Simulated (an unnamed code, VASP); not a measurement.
**Cross-check of InP between VASP and the unnamed code**

Aim: how closely do two programs agree when they are given the same cell, functional and k mesh?

Method: plane waves, with VASP 6.6.1 beside it; relaxation of cell and atoms at r2SCAN, in the unnamed code.

## Step 1: Starting point

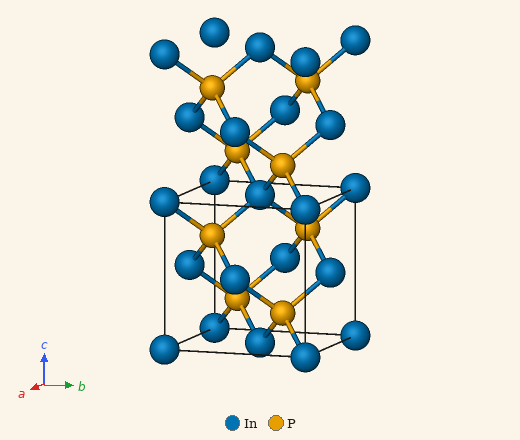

The cell as given, slightly off an axis (indium blue, phosphorus orange). 1×1×2 cells are drawn. This picture shows the conventional cell, with its axes. Bonds to atoms that aren't drawn are left out. Some periodic images of atoms are drawn too.

Coordinates:

```xyz
2
Lattice="0.0000 2.9343 2.9343 2.9343 0.0000 2.9343 2.9343 2.9343 0.0000" Properties=species:S:1:pos:R:3 pbc="T T T"
In    0.0000    0.0000    0.0000
P     4.4015    4.4015    4.4015
```

## Step 2: VASP: relaxation of cell and atoms, r2SCAN

The relaxed volume is the usual yardstick between codes: its relative difference is about their pressure difference at one cell divided by the bulk modulus.

Lines of VASP's logs that name or quote its potential files are left out.

Contents of INCAR:

```
SYSTEM = InP
PREC = Accurate
ENCUT = 450
EDIFF = 1E-07
NELM = 100
ISMEAR = 0
SIGMA = 0.03
LREAL = .FALSE.
ALGO = Normal
METAGGA = R2SCAN
LASPH = .TRUE.
NBANDS = 15
LORBIT = 11
LWAVE = .FALSE.
LCHARG = .FALSE.
KPAR = 2
IBRION = 2
NSW = 50
ISIF = 3
EDIFFG = -0.002
```

Contents of POSCAR:

```
InP
1.0
    0.0000000000      2.9343500000      2.9343500000
    2.9343500000      0.0000000000      2.9343500000
    2.9343500000      2.9343500000      0.0000000000
In P
1 1
Direct
    0.0000000000      0.0000000000      0.0000000000
    0.7500000000      0.7500000000      0.7500000000
```

Contents of KPOINTS:

```
Automatic mesh
0
Gamma
6 6 6
0 0 0
```

Potentials, in the order of the species: In_d and P (PBE family, release 64).

The run is started by

```console
mpirun -np 2 vasp_std
```

Numbers of over 12 decimals in the logs are rounded to 6 here.

Output:

```text
[banner, memory and clock lines left out]
running    2 mpi-ranks, on    1 nodes
 distrk:  each k-point on    1 cores,    2 groups
 distr:  one band on    1 cores,    1 groups

 POSCAR found type information on POSCAR InP
 POSCAR found :  2 types and       2 ions
|                                                                             |
|               ----> ADVICE to this user running VASP <----                  |
|                                                                             |
|     You enforced a specific xc type in the INCAR file but a different       |
|     [... a line on the potential file left out ...]
|     I HOPE YOU KNOW WHAT YOU ARE DOING!                                     |
|                                                                             |

 LDA part: xc-table for (None), standard interpolation
 POSCAR, INCAR and KPOINTS ok, starting setup
 FFT: planning ... GRIDC
 FFT: planning ... GRID_SOFT
 FFT: planning ... GRID
 WAVECAR not read
 entering main loop
       N       E                     dE             d eps       ncg     rms          rms(c)
DAV:   1     0.796684860567E+02    0.79668E+02   -0.78393E+03   480   0.120E+03
DAV:   2    -0.285723165846E+02   -0.10824E+03   -0.10339E+03   501   0.286E+02
DAV:   3    -0.357004593748E+02   -0.71281E+01   -0.70909E+01   634   0.781E+01
DAV:   4    -0.358816055755E+02   -0.18115E+00   -0.18109E+00   626   0.133E+01
DAV:   5    -0.358896284795E+02   -0.80229E-02   -0.80225E-02   720   0.235E+00    0.748E+00
DAV:   6    -0.322908346206E+02    0.35988E+01   -0.16891E+00   620   0.303E+01    0.394E+00
DAV:   7    -0.322734280145E+02    0.17407E-01   -0.28062E-01   557   0.416E+00    0.248E+00
DAV:   8    -0.322824631375E+02   -0.90351E-02   -0.17906E-02   655   0.126E+00    0.112E+00
DAV:   9    -0.322838878062E+02   -0.14247E-02   -0.23657E-03   597   0.410E-01    0.978E-02
DAV:  10    -0.322839013745E+02   -0.13568E-04   -0.39688E-04   669   0.222E-01    0.140E-01
DAV:  11    -0.322839303047E+02   -0.28930E-04   -0.37280E-05   656   0.477E-02    0.103E-01
DAV:  12    -0.322839290355E+02    0.12693E-05   -0.36788E-05   578   0.910E-02    0.681E-02
DAV:  13    -0.322839286905E+02    0.34494E-06   -0.23929E-06   641   0.143E-02    0.379E-02
DAV:  14    -0.322839287262E+02   -0.35653E-07   -0.13551E-07   511   0.574E-03
   1 F= -.32283929E+02 E0= -.32283929E+02  d E =-.322839E+02
[...]
2 F= -.32286129E+02 E0= -.32286129E+02  d E =-.220060E-02
[...]
3 F= -.32287696E+02 E0= -.32287696E+02  d E =-.376704E-02
 curvature:  -0.31 expect dE=-0.495E-06 dE for cont linesearch -0.495E-06
 ZBRENT: interpolating
 opt :   0.6113  next Energy=   -32.287696 (dE=-0.377E-02)
 bond charge predicted
       N       E                     dE             d eps       ncg     rms          rms(c)
DAV:   1    -0.322877166393E+02   -0.20832E-04   -0.49124E-04   613   0.454E-01    0.336E-02
DAV:   2    -0.322876997051E+02    0.16934E-04   -0.33893E-05   599   0.139E-01    0.110E-02
DAV:   3    -0.322876965249E+02    0.31802E-05   -0.73642E-06   641   0.627E-02    0.976E-03
DAV:   4    -0.322876966528E+02   -0.12792E-06   -0.47421E-07   501   0.634E-03    0.103E-02
DAV:   5    -0.322876960655E+02    0.58729E-06   -0.68042E-08   310   0.253E-03    0.509E-03
DAV:   6    -0.322876954217E+02    0.64380E-06   -0.16286E-07   490   0.354E-03    0.188E-03
DAV:   7    -0.322876953956E+02    0.26103E-07   -0.13508E-08   240   0.111E-03
   4 F= -.32287695E+02 E0= -.32287695E+02  d E =-.376667E-02
 curvature:  -0.32 expect dE=-0.105E-06 dE for cont linesearch -0.105E-06
 trial: gam= 0.00000 g(F)=  0.325E-45 g(S)=  0.324E-06 ort =-0.647E-04 (trialstep = 0.922E+00)
 search vector abs. value=  0.324E-06
 reached required accuracy - stopping structural energy minimisation
```

Hardware: 2 MPI ranks of AMD EPYC 7R43 (Zen 3), shared host.

Parts of OUTCAR (step 2):

```text
ion  position               nearest neighbor table
   1  0.000  0.000  0.000-   2 2.54   2 2.54   2 2.54   2 2.54
   2  0.750  0.750  0.750-   1 2.54   1 2.54   1 2.54   1 2.54

  LATTYP: Found a face centered cubic cell.
 ALAT       =     5.8687000000

 Subroutine GETGRP returns: Found 24 space group operations
 (whereof 24 operations were pure point group operations)

The static configuration has the point symmetry T_d .

 Found     16 irreducible k-points:

   k-points           NKPTS =     16   k-points in BZ     NKDIM =     16   number of bands    NBANDS=     15

   dimension x,y,z NGX =    30 NGY =   30 NGZ =   30
   dimension x,y,z NGXF=    60 NGYF=   60 NGZF=   60

   ENCUT  =  450.0 eV  33.07 Ry    5.75 a.u.   7.18  7.18  7.18*2*pi/ulx,y,z

   NELECT =      18.0000    total number of electrons

 k-points in reciprocal lattice and weights: Automatic mesh
   0.00000000  0.00000000  0.00000000       0.005
   0.16666667  0.00000000  0.00000000       0.037
   0.33333333  0.00000000  0.00000000       0.037
   0.50000000  0.00000000  0.00000000       0.019
   0.16666667  0.16666667  0.00000000       0.028
   0.33333333  0.16666667  0.00000000       0.111
   0.50000000  0.16666667  0.00000000       0.111
  -0.33333333  0.16666667  0.00000000       0.111
  -0.16666667  0.16666667  0.00000000       0.056
[...]
-0.33333333  0.33333333  0.16666667       0.111
  -0.33333333  0.50000000  0.16666667       0.056

 average (electrostatic) potential at core
       1-101.4509       2 -85.9556

 E-fermi :   4.9333

 k-point     1 :       0.0000    0.0000    0.0000
  band No.  band energies     occupation
    ...
      5      -9.6815      2.00000
      6      -7.0721      2.00000
      7       4.7714      2.00000
      8       4.7714      2.00000
      9       4.7714      2.00000
     10       5.8072      0.00000
     11       9.2086      0.00000
     12       9.2086      0.00000
     13       9.2086      0.00000
     14      13.7734      0.00000
    ...

 k-point     2 :       0.1667    0.0000    0.0000
  band No.  band energies     occupation
    ...
      5      -9.6810      2.00000
      6      -6.7533      2.00000
      7       2.6175      2.00000
      8       4.4690      2.00000
      9       4.4690      2.00000
     10       6.8763      0.00000
     11       9.6075      0.00000
     12       9.6534      0.00000
     13       9.6534      0.00000
     14      13.8182      0.00000
    ...

 k-point     3 :       0.3333    0.0000    0.0000
  band No.  band energies     occupation
    ...
      5      -9.6751      2.00000
      6      -5.9381      2.00000
      7       0.1860      2.00000
      8       3.9939      2.00000
      9       3.9939      2.00000
     10       6.7357      0.00000
     11       9.9920      0.00000
     12       9.9920      0.00000
     13      11.4342      0.00000
     14      14.1121      0.00000
    ...

  Total       -0.0021171     -0.0021171     -0.0021171      0.0000000     -0.0000000      0.0000000
  in kB       -0.0658882     -0.0658882     -0.0658882      0.0000000     -0.0000000      0.0000000
  external PRESSURE =      -0.0658882 kB  Pullay stress =       0.0000000 kB

  energy-cutoff  :      450.00
  volume of cell :       51.48
      direct lattice vectors                 reciprocal lattice vectors
     0.000000000  2.952612823  2.952612823    -0.169341539  0.169341539  0.169341539
     2.952612823  0.000000000  2.952612823     0.169341539 -0.169341539  0.169341539
     2.952612823  2.952612823  0.000000000     0.169341539  0.169341539 -0.169341539

 POSITION                                       TOTAL-FORCE (eV/Angst)
 -----------------------------------------------------------------------------------
      0.00000      0.00000      0.00000        -0.000000     -0.000000     -0.000000
      4.42892      4.42892      4.42892         0.000000      0.000000      0.000000
 -----------------------------------------------------------------------------------
    total drift:                                0.000002      0.000002      0.000002

  FREE ENERGIE OF THE ION-ELECTRON SYSTEM (eV)
  ---------------------------------------------------
  free  energy   TOTEN  =       -32.2876953956 eV

  energy  without entropy=      -32.2876953956  energy(sigma->0) =      -32.28769540

 reached required accuracy - stopping structural energy minimisation

 total charge
# of ion       s       p       d       tot
------------------------------------------
    1        0.814   0.781   9.900  11.496
    2        1.017   1.507   0.000   2.524
--------------------------------------------------
tot          1.831   2.288   9.900  14.020

[... 3 further parts left out ...]
```

## Step 3: unnamed code: relaxation of cell and atoms, r2SCAN

The unnamed code runs on its default PAW (the set named soft_2) files.

The same cell, functional, mesh and smearing now go to the unnamed code, which takes its cutoff from its data sets.

Contents of input.yaml:

```yaml
crystal:
  lattice:
    - [0.0, 2.93435, 2.93435]
    - [2.93435, 0.0, 2.93435]
    - [2.93435, 2.93435, 0.0]
  atoms:
    - { symbol: In, position: [0.0, 0.0, 0.0] }
    - { symbol: P, position: [0.75, 0.75, 0.75] }
hamiltonian:
  xc: r2scan
  pseudopotentials: { kind: paw }
kpoints:
  mp_grid: { grid: [6, 6, 6] }
scf:
  occupations: { method: gaussian, width: 0.03 }
relax:
  f_tol: 0.01
  max_steps: 60
  cell: { stress_tol: 0.05 }
output:
  forces: true
  stress: true
```

The run is started by

```console
dft run input.yaml --threads 4 --pin off --max-ram 9216MiB --backend cpu --events-out ev --progress --plain --runs-dir out
```

Output:

```text
Engine: dft, aarch64-unknown-linux-gnu
Pseudopotentials: kind: paw
Pseudopotential: In, paw, valence charge 13, recommended cutoff 500 eV (meta_gga), In.paw
Pseudopotential: P, paw, valence charge 5, recommended cutoff 500 eV (meta_gga), P.paw
Functional definition: r2SCAN
  parameter k0 = 0.174
  parameter k1 = 0.065
  parameter a1 = 4.9479
  exchange = r2scan_x(k0 = k0, k1 = k1, a1 = a1)
  correlation = r2scan_c
Crystal: 2 atoms, lattice volume = 50.532 Å³
Basis set: ecut = 500 eV, 1243 PW (Γ), exchange–correlation on 128×128×128 points (64 copies of the dense FFT grid, shifted against one another)
Bands: 13, of which v1, the nominal top of the filled ones, is band 9 counted from 1 (8 counted from 0)
Symmetry: 24 space group operations
Space group: F-43m (ITA 216), of the structure as read, at distance tolerance 3.7e-5 Å
k-points: 16 of 216 (time reversal used)
Non-local potential: In, projectors of the file, l = 0: 2, l = 1: 2, l = 2: 2, l = 3: 2
Non-local potential: P, projectors of the file, l = 0: 2, l = 1: 2, l = 2: 2
PAW form: soft (Blöchl's): semilocal exchange-correlation on the pseudo side does not see the compensation charge
PAW frozen core: In, regenerated for the run's functional (the file was generated under x = pbe(κ = 0.804, μ = 0.219515), c = pbe(β = 0.066725))
PAW frozen core: P, regenerated for the run's functional (the file was generated under x = pbe(κ = 0.804, μ = 0.219515), c = pbe(β = 0.066725))
PAW one-centre angular grid: In, 590 points (default); XC on 289 of its mesh's 2783 points in the sphere
PAW one-centre angular grid: P, 302 points (default); XC on 160 Gauss nodes
Initial density: superposition of atomic densities (neutral atoms: chi_scale 0, normalization atom), corrected by the library's trained network
Initial wavefunctions: pseudopotential atomic-orbital guess
Functional: x = r2scan, c = r2scan; τ floored in thin density (d = 2e-4 eV/Å³)
SCF iter   1: F=—  HF=-6371.716534 eV  |F-HF|=—  |Δ(HF+E_count)|=         —  Δρ=6.88e-3  dr2=1.74e-2  dr2_τ=1.12e-2  ethr=1.77e-3  ⟨swp⟩=6.2  Hψ=1437  notcnv=0
preconditioner: auto → none  [insulator: Δε(μ)=1.082 eV  Ē_g=15.550 eV  σ=0.030 eV  W_gap=1.00  n_scr=14 (ndim 8)  ℏωp=22.2 eV  f_vac=0.021  D(μ)=0.00/eV (n_scr^D=0)  ε∞_Penn≈3.0]
SCF iter   2: F=—  HF=-6371.724685 eV  |F-HF|=—  |Δ(HF+E_count)|=   8.15e-3  Δρ=1.86e-3  dr2=1.90e-3  dr2_τ=1.08e-4  ethr=9.68e-5  ⟨swp⟩=3.0  Hψ=600  notcnv=0
SCF iter   3: F=—  HF=-6371.724731 eV  |F-HF|=—  |Δ(HF+E_count)|=   4.53e-5  Δρ=1.09e-3  dr2=3.51e-4  dr2_τ=1.03e-5  ethr=1.05e-5  ⟨swp⟩=3.0  Hψ=359  notcnv=0
SCF iter   4: F=—  HF=-6371.724822 eV  |F-HF|=—  |Δ(HF+E_count)|=   9.15e-5  Δρ=5.12e-4  dr2=7.77e-5  dr2_τ=1.38e-6  ethr=1.95e-6  ⟨swp⟩=1.2  Hψ=217  notcnv=0
SCF iter   5: F=—  HF=-6371.724832 eV  |F-HF|=—  |Δ(HF+E_count)|=   9.76e-6  Δρ=1.06e-4  dr2=3.23e-6  dr2_τ=7.17e-8  ethr=4.32e-7  ⟨swp⟩=2.4  Hψ=334  notcnv=0
SCF iter   6: F=-6371.724833 eV  HF=-6371.724833 eV  |F-HF|=1.73e-8  |Δ(HF+E_count)|=   7.67e-7  Δρ=1.55e-5  dr2=7.36e-8  dr2_τ=1.82e-9  ethr=5.56e-10  ⟨swp⟩=4.2  Hψ=939  notcnv=0
SCF 1 converged in 6 iterations: F = -6371.724833 eV  dr2 = 7.36e-8
  greatest PAW one-centre occupation: 0.981 electrons in one spin orbital (limit 2), on the In atom at site 0 (counted from 0), in its partial waves of l = 2
relax step   1: F+E_penalty+E_count = -6371.72483263 eV  Δ(F+E_penalty+E_count) = +0.000e0 eV  max|allowed force component| = 2.313e-16 eV/Å  Δτ_max = 0.0000 Å  P = +1.391 GPa  Ω = 50.532 Å³  (6 SCF iters, dr2 threshold 1.00e-7 eV, accepted)
[...]
relax step   2: F+E_penalty+E_count = -6371.72874964 eV  Δ(F+E_penalty+E_count) = -3.917e-3 eV  max|allowed force component| = 6.708e-17 eV/Å  Δτ_max = 0.0000 Å  P = -0.285 GPa  Ω = 51.738 Å³  energy of the carried Pulay correction = -1.129e-4 eV  (6 SCF iters, dr2 threshold 2.00e-7 eV, accepted)
[...]
relax step   3: F+E_penalty+E_count = -6371.72896151 eV  Δ(F+E_penalty+E_count) = -2.119e-4 eV  max|allowed force component| = 1.041e-16 eV/Å  Δτ_max = 0.0000 Å  P = -0.009 GPa  Ω = 51.529 Å³  energy of the carried Pulay correction = -9.353e-5 eV  (4 SCF iters, dr2 threshold 2.00e-7 eV, accepted)
[...]
relax step   4: F+E_penalty+E_count = -6371.72905406 eV  Δ(F+E_penalty+E_count) = -9.255e-5 eV  max|allowed force component| = 1.018e-16 eV/Å  Δτ_max = 0.0000 Å  P = -0.008 GPa  Ω = 51.529 Å³  stress off target by 7.99e-3 GPa  SCF on the basis re-selected at this cell (its energy is not comparable with the rows above)  (5 SCF iters)
basis re-selected at this cell: Δ(F+E_penalty+E_count) = -9.255e-5 eV, ΔP = +0.001 GPa vs the last step (what re-selecting the basis moved, of the pressure what is left beyond the Pulay correction that the steps carried, after the strain that the cell walked since its last selection, with what the two solves' SCF thresholds leave and, on support functions, any second-order correction that the steps lacked; it is no m [...]
SCF converged after 5 iterations
Free energy (F): -6371.729054 eV
Harris-Foulkes:  -6371.729054 eV  (|F-HF|=2.73e-12)
Internal energy: -6371.729054 eV  (E = F + TS)
E sigma→0 (E₀):  -6371.729054 eV
Fermi energy:    7.040774 eV
--- Per-component energies (eV) ---
  E_band       = -65.983847
  E_kinetic    = 312.706066
  E_local      = -1413.879714  (includes V_loc(G=0)·N_el)
  E_nonlocal   = 401.517571
  E_hartree    = 558.413101
  E_xc         = -258.755868
  E_vxc        = -170.894300  (∫ρ·V_xc dr)
  E_paw        = -4761.414049  (= ΣΔE_a)
  E_vpaw       = -322.467836  (= ΣTr[D̂ρ^β])
  E_aug_tail   = 0.000008  (compensation charges beyond the density's cutoff)
  E_vtau       = 10.208120  (kinetic-family band-sum trace: ∫τ·v_τ [+ j·A + Jᵃ·Aᵃ] dr)
  E_ewald      = -1211.190873
  E_core_change = 0.874704  (= ΣΔE_core)
  E_smearing   = -0.000000  (= −TS)
  E_closure    = -0.000000  (closes the sum)
  Σ components = -6371.729054   (vs F -6371.729054, Δ=0.00e0)
--- Forces (eV/Å), atoms counted from 1 ---
  atom   1  In    -0.00000000     0.00000000     0.00000000
  atom   2  P      0.00000000    -0.00000000    -0.00000000
  max |Σ_I F_I| component: 4.63e-17 eV/Å
--- Stress (GPa, compression-positive) ---
       -0.007995      -0.000000       0.000000
       -0.000000      -0.007995       0.000000
        0.000000       0.000000      -0.007995
  P = ⅓ Tr σ = -0.0080 GPa (-0.080 kbar)
--- Relaxed structure (3 steps of the walk, 3 accepted, 1 SCFs on fresh bases) ---
  F+E_penalty+E_count = -6371.72905406 eV   max|allowed force component| = 1.018e-16 eV/Å   (the final SCF, on the basis selected at the relaxed cell)
  cell:  # Å, volume = 51.5292 Å³
    - [0, 2.953528, 2.953528]
    - [2.953528, 0, 2.953528]
    - [2.953528, 2.953528, 0]
  atoms:
    - { symbol: In, position: [0, 0, 0] }
    - { symbol: P, position: [0.750000, 0.750000, 0.750000] }
```

The job ended after 3.4 s (4 threads of Arm Neoverse V2, shared host; peak memory 0.47 GiB; 10 s of CPU time).

## Step 4: Differences

Known differences besides the PAW data sets themselves: VASP keeps PBE cores, the unnamed code makes them for the functional; both relaxations stop at a tolerance, which leaves soft axes loose, and VASP keeps its plane-wave basis; the cutoff is 500 eV in the unnamed code and 450 eV in VASP; the unnamed code adds a Pulay correction to the stress that steers its cell, VASP none. Total energies have different zeros and are not compared.

Both answers:

| quantity | unnamed code | VASP | difference |
| --- | --- | --- | --- |
| volume (Å³) | 51.53 | 51.48 | +0.09 % |
| edge a after relaxation, in the typed setting (Å) | 4.177 | 4.176 | +0.03 % |

The walks stopped with -0.01 GPa left in the unnamed code and -0.01 GPa in VASP; each walk ends within a tolerance, so the volume difference is uncertain by about these residues over the bulk modulus, most in soft cells.

## Step 5: What came out

```
difference in volume (relaxation of cell and atoms, r2SCAN) : 0.093 %
```

In words: The difference in volume is 0.093 % (relaxation of cell and atoms, r2SCAN), within the 1.2 % picked in this series as the mark of a large difference, as far as the stopping tolerances let one tell. How closely two codes agree says nothing of how well the functional describes the real material.

[Lines on the potential files, build, host, timing and source positions are cut from VASP's logs without a mark.]

[Logs are printed without paths, hosts, clocks, repeated set-up lines and the standing remarks that a program may print on its own settings, such as how far it seeks lower states.]

[Hosts, paths, dates, database ids (printed as entryN), source tags and the programs' standing remarks are cut or masked in the printed files.]
